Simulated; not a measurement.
# Band structure of ZnS

Wurtzite-2H (ZnS) in the hexagonal space group P6₃mc, with a = 3.811 Å and c = 6.234 Å. The plot shows bands computed with LDA (a plane-wave cutoff of 420 eV and 12 × 12 × 4 k-points). Dots are the computed points. Zero is the top of the valence band.

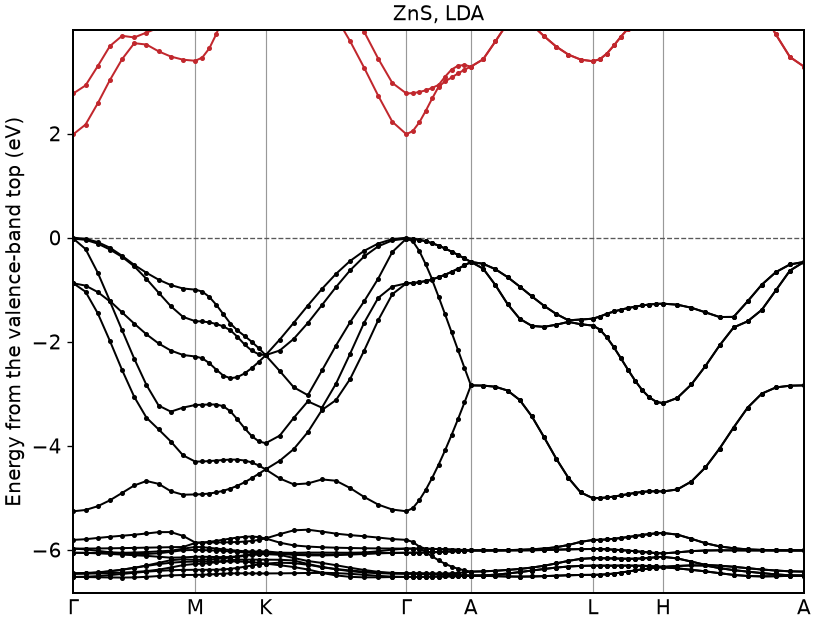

Both band edges lie at Γ on this path. The gap is 1.99 eV and direct on this path, to within 0.01 eV. The uppermost set of filled bands, six in number, spans 5.3 eV on these lines. A gap of 0.4 eV parts them from the next set. LDA as a rule gives too small a gap, so the measured one is probably larger.

Cost of the run (SCF, bands and DOS, LDA, ZnS, 4 atoms, k-mesh 12×12×4, cutoff 420 eV, dense mesh 12×12×8): 23 s of wall time on 2 threads of Arm Neoverse V1, shared host.
